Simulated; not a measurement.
# CH₆OS₂Si: single points with varied inputs, part 2 of 2

Gaussian basis; the settings change from run to run.

## 7. wB97X/def2-TZVPD

Set apart from the defaults: charge +1, multiplicity 2, restricted open-shell orbitals.

in.yaml

```yaml
crystal:
  periodic: [false, false, false]
  atoms:
    - {symbol: C, position_ang: [-0.921935, -0.613482, 1.778843]}
    - {symbol: S, position_ang: [-1.396617, -0.653841, 0.042846]}
    - {symbol: S, position_ang: [-1.010615, 1.281281, -0.562530]}
    - {symbol: Si, position_ang: [0.979861, 0.823137, -1.208978]}
    - {symbol: O, position_ang: [1.016908, -0.280037, -2.418806]}
    - {symbol: H, position_ang: [-1.537035, 0.100601, 2.325027]}
    - {symbol: H, position_ang: [-1.103038, -1.619364, 2.165043]}
    - {symbol: H, position_ang: [0.133917, -0.368071, 1.888636]}
    - {symbol: H, position_ang: [1.568714, 2.068499, -1.751470]}
    - {symbol: H, position_ang: [1.722441, 0.332295, -0.019754]}
    - {symbol: H, position_ang: [0.612799, -1.127915, -2.218257]}
basis:
  gaussian: {orbitals: def2-TZVPD}
total_charge: 1
magnetization: {spin_polarized: false, initial_magnetization: 1}
hamiltonian: {xc: {name: wB97X}}
output: {forces: true}
```

Launch:

```console
dft run in.yaml --threads 4 --pin off --events-out ev --progress --plain --max-ram 10444MiB
```

Log, shortened:

```text
Functional definition: wB97X
  name "wB97X"
  cite "Chai & Head-Gordon, J. Chem. Phys. 128, 084106 (2008) doi:10.1063/1.2834918"
  cite "Becke, J. Chem. Phys. 107, 8554 (1997) doi:10.1063/1.475007"
[...]
  # The coefficients of nought are those of the uniform gas.
[...]
      + exact_x_lr(omega)
[...]
      + integral(e_c_pw_opposite_spin*poly(b97_u_opposite, 1, cos1, cos2, cos3, cos4))
1540 factors; their error is unknown
499 factors; integrals over basis functions are off by at most 2.1e-5 eV
[...]
mean field -32724.58279133 eV, -1202.6062360624 hartree, gradient 2.7e-5 eV, S^2 0.750000; 2 other end points of the search recorded, 0 dependent functions left out
[...]
reference -32724.58274128 eV, -1202.6062342233 hartree; 33, 32 occupied and 233, 234 virtual orbitals, 1540 factors
Total energy: -32724.58274128 eV, -1202.6062342233 hartree
[...]
Atom 1 at    -1.396617    -0.653841     0.042846 Å, force     0.452097     1.596221     0.504114 eV/Å
Atom 2 at    -1.010615     1.281281    -0.562530 Å, force    -1.231974    -1.017383     0.536003 eV/Å
Atom 3 at     0.979861     0.823137    -1.208978 Å, force     2.201472    -0.284878    -1.022070 eV/Å
Atom 4 at     1.016908    -0.280037    -2.418806 Å, force    -0.525936     0.217159     0.671136 eV/Å
Atom 5 at    -1.537035     0.100601     2.325027 Å, force    -0.068555     0.170533    -0.130850 eV/Å
Atom 6 at    -1.103038    -1.619364     2.165043 Å, force    -0.010700     0.026795    -0.015905 eV/Å
Atom 7 at     0.133917    -0.368071     1.888636 Å, force     0.082063     0.149731    -0.219717 eV/Å
Atom 8 at     1.568714     2.068499    -1.751470 Å, force    -0.434828    -0.000397     0.222710 eV/Å
Atom 9 at     1.722441     0.332295    -0.019754 Å, force    -0.338833     0.025212     0.022998 eV/Å
Atom 10 at     0.612799    -1.127915    -2.218257 Å, force     0.225942    -0.203283    -0.390252 eV/Å
Dipole moment:    -0.354083    -0.402974     0.876003 e Å
```

It took 47 s on 4 threads of Arm Neoverse V2, shared host; peak memory 2 GiB.

Largest force 2.444 eV/Å.

## 8. wB97/6-31++G**

Options: multiplicity 3, coordinates scaled by 1.05, high accuracy.

in.yaml

```yaml
crystal:
  periodic: [false, false, false]
  atoms:
    - {symbol: C, position_ang: [-0.968032, -0.644156, 1.867786]}
    - {symbol: S, position_ang: [-1.466448, -0.686533, 0.044988]}
    - {symbol: S, position_ang: [-1.061146, 1.345345, -0.590656]}
    - {symbol: Si, position_ang: [1.028854, 0.864294, -1.269427]}
    - {symbol: O, position_ang: [1.067754, -0.294039, -2.539747]}
    - {symbol: H, position_ang: [-1.613886, 0.105631, 2.441278]}
    - {symbol: H, position_ang: [-1.158190, -1.700332, 2.273295]}
    - {symbol: H, position_ang: [0.140613, -0.386475, 1.983068]}
    - {symbol: H, position_ang: [1.647150, 2.171924, -1.839043]}
    - {symbol: H, position_ang: [1.808563, 0.348909, -0.020742]}
    - {symbol: H, position_ang: [0.643439, -1.184311, -2.329170]}
basis:
  gaussian: {orbitals: "6-31++G**"}
magnetization: {spin_polarized: true, initial_magnetization: 2}
hamiltonian: {xc: {name: wB97}}
accuracy: high
output: {forces: true}
```

Same command.

Log, shortened:

```text
Functional definition: wB97
  name "wB97"
  cite "Chai & Head-Gordon, J. Chem. Phys. 128, 084106 (2008) doi:10.1063/1.2834918"
  cite "Becke, J. Chem. Phys. 107, 8554 (1997) doi:10.1063/1.475007"
[...]
  # The coefficients of nought are those of the uniform gas.
[...]
      + integral(e_c_pw_opposite_spin*poly(b97_u_opposite, 1, cos1, cos2, cos3, cos4))
3029 factors; integrals over basis functions are off by at most 5.6e-9 eV
865 factors; integrals over basis functions are off by at most 4.0e-9 eV
[...]
mean field -32725.79707342 eV, -1202.6508601062 hartree, gradient 9.9e-8 eV, S^2 2.011469; 2 other end points of the search recorded, 0 dependent functions left out
[...]
reference -32725.79707147 eV, -1202.6508600347 hartree; 34, 32 occupied and 109, 111 virtual orbitals, 3029 factors
Total energy: -32725.79707147 eV, -1202.6508600347 hartree
[...]
Atom 1 at    -1.466448    -0.686533     0.044988 Å, force    -0.328359    -3.860050     3.161569 eV/Å
Atom 2 at    -1.061146     1.345345    -0.590656 Å, force     2.555823     3.630028    -1.810609 eV/Å
Atom 3 at     1.028854     0.864294    -1.269427 Å, force    -0.528648     0.530600    -0.141411 eV/Å
Atom 4 at     1.067754    -0.294039    -2.539747 Å, force    -0.901240    -0.933909     1.569054 eV/Å
Atom 5 at    -1.613886     0.105631     2.441278 Å, force     0.864987    -0.831814    -0.964294 eV/Å
Atom 6 at    -1.158190    -1.700332     2.273295 Å, force     0.315339     1.558045    -0.414745 eV/Å
Atom 7 at     0.140613    -0.386475     1.983068 Å, force    -1.468644    -0.156155    -0.377571 eV/Å
Atom 8 at     1.647150     2.171924    -1.839043 Å, force    -0.498157    -1.204874     0.478150 eV/Å
Atom 9 at     1.808563     0.348909    -0.020742 Å, force    -0.591583     0.289972    -0.968669 eV/Å
Atom 10 at     0.643439    -1.184311    -2.329170 Å, force     0.904498     1.847810    -0.484279 eV/Å
Dipole moment:     0.065032    -0.570504     0.715020 e Å
```

Wall time 44 s (4 threads of Arm Neoverse V2, shared host); peak memory 1.5 GiB.

Largest force 5.000 eV/Å, dipole 4.40 D, ⟨S²⟩ 2.011.

## 9. r2SCAN0/6-31G*

Options: multiplicity 3, D3(BJ) with three-body dispersion.

in.yaml

```yaml
crystal:
  periodic: [false, false, false]
  atoms:
    - {symbol: C, position_ang: [-0.921935, -0.613482, 1.778843]}
    - {symbol: S, position_ang: [-1.396617, -0.653841, 0.042846]}
    - {symbol: S, position_ang: [-1.010615, 1.281281, -0.562530]}
    - {symbol: Si, position_ang: [0.979861, 0.823137, -1.208978]}
    - {symbol: O, position_ang: [1.016908, -0.280037, -2.418806]}
    - {symbol: H, position_ang: [-1.537035, 0.100601, 2.325027]}
    - {symbol: H, position_ang: [-1.103038, -1.619364, 2.165043]}
    - {symbol: H, position_ang: [0.133917, -0.368071, 1.888636]}
    - {symbol: H, position_ang: [1.568714, 2.068499, -1.751470]}
    - {symbol: H, position_ang: [1.722441, 0.332295, -0.019754]}
    - {symbol: H, position_ang: [0.612799, -1.127915, -2.218257]}
basis:
  gaussian: {orbitals: "6-31G*"}
magnetization: {spin_polarized: true, initial_magnetization: 2}
hamiltonian: {xc: {name: r2SCAN0}, dispersion: d3bjatm}
output: {forces: true}
```

Same command.

Log, shortened:

```text
Functional definition: r2SCAN0
  name "r2SCAN0"
  cite "Bursch, Neugebauer, Ehlert & Grimme, J. Chem. Phys. 156, 134105 (2022) doi:10.1063/5.0086040"
  cite "Furness, Kaplan, Ning, Perdew & Sun, J. Phys. Chem. Lett. 11, 8208 (2020) doi:10.1021/acs.jpclett.0c02405"
  cite "Furness, Kaplan, Ning, Perdew & Sun, J. Phys. Chem. Lett. 11, 9248 (2020) doi:10.1021/acs.jpclett.0c03077"
  parent r2scan
[...]
961 factors; integrals over basis functions are off by at most 7.0e-4 eV
[...]
mean field -32722.04331820 eV, -1202.5129121465 hartree, gradient 1.7e-5 eV, S^2 2.009950; 2 other end points of the search recorded, 0 dependent functions left out
[...]
reference -32722.04332710 eV, -1202.5129124733 hartree; 34, 32 occupied and 65, 67 virtual orbitals, 961 factors
Total energy: -32722.14965350 eV, -1202.5168198963 hartree
[...]
Atom 1 at    -1.396617    -0.653841     0.042846 Å, force    -1.227765    -5.580262     1.923603 eV/Å
Atom 2 at    -1.010615     1.281281    -0.562530 Å, force     1.538043     5.577777    -1.765223 eV/Å
Atom 3 at     0.979861     0.823137    -1.208978 Å, force    -0.204344     0.871322     0.042793 eV/Å
Atom 4 at     1.016908    -0.280037    -2.418806 Å, force    -0.001741    -0.312271    -0.125278 eV/Å
Atom 5 at    -1.537035     0.100601     2.325027 Å, force     0.045011     0.190240    -0.108957 eV/Å
Atom 6 at    -1.103038    -1.619364     2.165043 Å, force     0.102954     0.230873     0.231557 eV/Å
Atom 7 at     0.133917    -0.368071     1.888636 Å, force     0.010512     0.213177    -0.125546 eV/Å
Atom 8 at     1.568714     2.068499    -1.751470 Å, force     0.009289    -0.201442     0.073897 eV/Å
Atom 9 at     1.722441     0.332295    -0.019754 Å, force     0.007232    -0.029766     0.010546 eV/Å
Atom 10 at     0.612799    -1.127915    -2.218257 Å, force     0.048229    -0.054687    -0.137719 eV/Å
Dipole moment:     0.085833    -0.568462     0.623233 e Å
```

Run time: 6 s. Hardware: 4 threads of Arm Neoverse V2, shared host.

Largest force 6.049 eV/Å, dipole 4.07 D, ⟨S²⟩ 2.010.

## 10. wB97/aug-cc-pVTZ

Edit in.yaml of step 9 so:

```diff
@@ -15,5 +15,4 @@
 basis:
-  gaussian: {orbitals: "6-31G*"}
-magnetization: {spin_polarized: true, initial_magnetization: 2}
-hamiltonian: {xc: {name: r2SCAN0}, dispersion: d3bjatm}
+  gaussian: {orbitals: aug-cc-pVTZ}
+hamiltonian: {xc: {name: wB97}}
 output: {forces: true}
```

The command is unchanged.

Log, shortened:

```text
Functional definition: wB97
  name "wB97"
  cite "Chai & Head-Gordon, J. Chem. Phys. 128, 084106 (2008) doi:10.1063/1.2834918"
  cite "Becke, J. Chem. Phys. 107, 8554 (1997) doi:10.1063/1.475007"
[...]
  # The coefficients of nought are those of the uniform gas.
[...]
      + integral(e_c_pw_opposite_spin*poly(b97_u_opposite, 1, cos1, cos2, cos3, cos4))
1808 factors; their error is unknown
833 factors; integrals over basis functions are off by at most 3.7e-5 eV
[...]
mean field -32733.81977842 eV, -1202.9456890769 hartree, gradient 6.6e-5 eV, S^2 0.000000; 0 other end points of the search recorded, 0 dependent functions left out
[...]
reference -32733.81975901 eV, -1202.9456883637 hartree; 33, 33 occupied and 347, 347 virtual orbitals, 1808 factors
Total energy: -32733.81975901 eV, -1202.9456883637 hartree
Atom 0 at    -0.921935    -0.613482     1.778843 Å, force    -0.019150    -0.018652    -0.020115 eV/Å
Atom 1 at    -1.396617    -0.653841     0.042846 Å, force    -0.054622     0.088452    -0.010992 eV/Å
Atom 2 at    -1.010615     1.281281    -0.562530 Å, force     0.023493    -0.187256     0.052335 eV/Å
Atom 3 at     0.979861     0.823137    -1.208978 Å, force     0.120073     0.448293     0.254022 eV/Å
Atom 4 at     1.016908    -0.280037    -2.418806 Å, force    -0.079669    -0.348424    -0.206975 eV/Å
Atom 5 at    -1.537035     0.100601     2.325027 Å, force     0.017671    -0.008933    -0.012848 eV/Å
Atom 6 at    -1.103038    -1.619364     2.165043 Å, force     0.013811     0.045257    -0.002236 eV/Å
Atom 7 at     0.133917    -0.368071     1.888636 Å, force    -0.003617     0.005525     0.002081 eV/Å
Atom 8 at     1.568714     2.068499    -1.751470 Å, force    -0.019955    -0.026883     0.033110 eV/Å
Atom 9 at     1.722441     0.332295    -0.019754 Å, force    -0.030136     0.000101    -0.011981 eV/Å
Atom 10 at     0.612799    -1.127915    -2.218257 Å, force     0.032101     0.002520    -0.076401 eV/Å
Dipole moment:     0.092459    -0.223434     0.456436 e Å
```

It took 16 s on 4 threads of Arm Neoverse V2, shared host; peak memory 1.5 GiB.

Largest force 0.529 eV/Å, dipole 2.48 D.

## 11. All runs side by side

| level | charge | multiplicity | geometry | functions | energy (eV) | time |
| --- | --- | --- | --- | --- | --- | --- |
| PBE0-DH/def2-SVP | 0 | 1 | relaxed | 112 | -32703.654 | 3.6 s |
| PBE0/def2-TZVP | 0 | 1 | relaxed | 209 | -32720.598 | 4 s |
| PBE/ANO-RCC-VTZP | -1 | 2 | relaxed | 246 | -32796.162 | 15 s |
| PBE/aug-cc-pVDZ | 0 | 1 | relaxed | 181 | -32715.732 | 1.9 s |
| LC-wPBE/def2-TZVPP | 0 | 1 | relaxed | 272 | -32724.233 | 18 s |
| wB97X/def2-TZVPD | 1 | 2 | relaxed | 266 | -32724.583 | 47 s |
| wB97/6-31++G** | 0 | 3 | scaled | 143 | -32725.797 | 44 s |
| r2SCAN0/6-31G* | 0 | 3 | relaxed | 99 | -32722.150 | 6 s |
| wB97/aug-cc-pVTZ | 0 | 1 | relaxed | 380 | -32733.820 | 16 s |

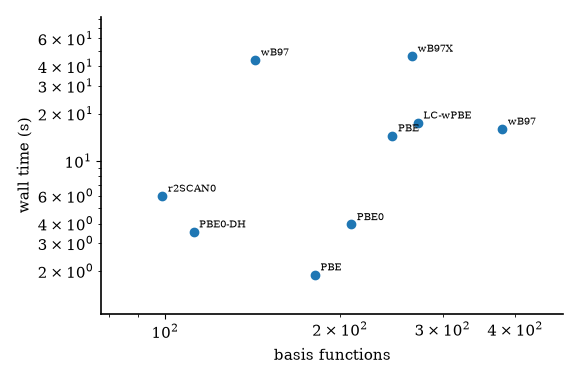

Wall time against the number of basis functions (shared host).

## 12. Outcome

What follows sums up all 2 parts.

| quantity | value |
| --- | --- |
| runs | 9 |
| quickest | PBE/aug-cc-pVDZ, 1.9 s |
| slowest | wB97X/def2-TZVPD, 47 s |
| spread of total energies, same state and geometry | 30.2 eV |
| dipole, same state and geometry | 2.47 to 2.58 D |

**Reading.** Run time spans a factor of 24, from PBE/aug-cc-pVDZ to wB97X/def2-TZVPD. The jobs differ in tasks and options as well as level. Total energies at one charge and spin differ by 30 eV between levels, so only differences within one level mean anything. At the PBE0-D4/def2-TZVP geometry and in the same state, the sound runs without point charges leave forces up to 0.53 eV/Å (wB97/aug-cc-pVTZ). At that geometry and state the dipole changes by 5 % between the lowest and highest value.
